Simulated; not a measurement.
# The crystal structure of InP

InP, hexagonal, space group P6₃mc (No. 186), a = 4.111 Å and c = 6.755 Å. This is the relaxed structure, by LDA.

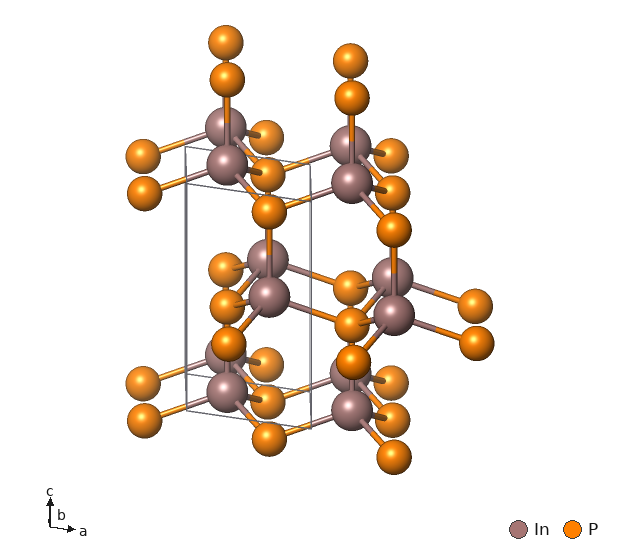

The frame is the conventional cell. Atoms beyond the cell are drawn where they complete the neighbours of those inside.

## Questions

1. By how many P atoms is In surrounded, and in which shape?
2. And seen from P: to which atoms is it bound?
3. Which formula do these two numbers give?

## Answers

1. Four P, at the corners of a tetrahedron, 2.52–2.53 Å away.
2. To four In.
3. Each In has 4 bonds to P and each P has 4 to In, so there is 4/4 = 1 P for each In: InP.

Measured cost: 13 s on 2 threads of AMD EPYC 7B13 (Zen 3), shared host (cell relaxation, LDA, InP, 4 atoms, k-mesh 12×12×6, cutoff 420 eV).
